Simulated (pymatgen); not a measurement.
# Co₃P₂H₁₆O₁₆: X-ray powder diffraction

Co₃P₂H₁₆O₁₆ is monoclinic, space group C2/m (No. 12). What is shown is a simulation from the crystal structure: Mo Kα₁ radiation (0.7093 Å), from 0° to 19°, kinematic theory, the atoms at rest. Lines under 0.5 % of the strongest are left out.

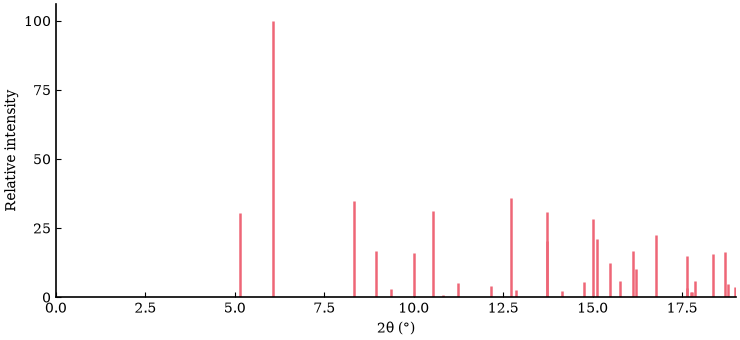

## Exercises

1. What d belongs to the highest line, at 2θ = 6.07°?
2. Where would the line at 8.32° stand with Cu Kα radiation (1.54184 Å)?

## Answers

1. d = λ / (2 sin θ) = 0.7093 / (2 × sin 3.035°) = 6.698 Å; the planes are (020).
2. The spacing stays at 4.891 Å, so sin θ = 1.54184 / (2 × 4.891) = 0.1576 and 2θ = 18.1°.

Measured cost: 2.4 s on 1 thread of Arm Neoverse N1, shared host (pymatgen, X-ray powder pattern, Co3P2H16O16).
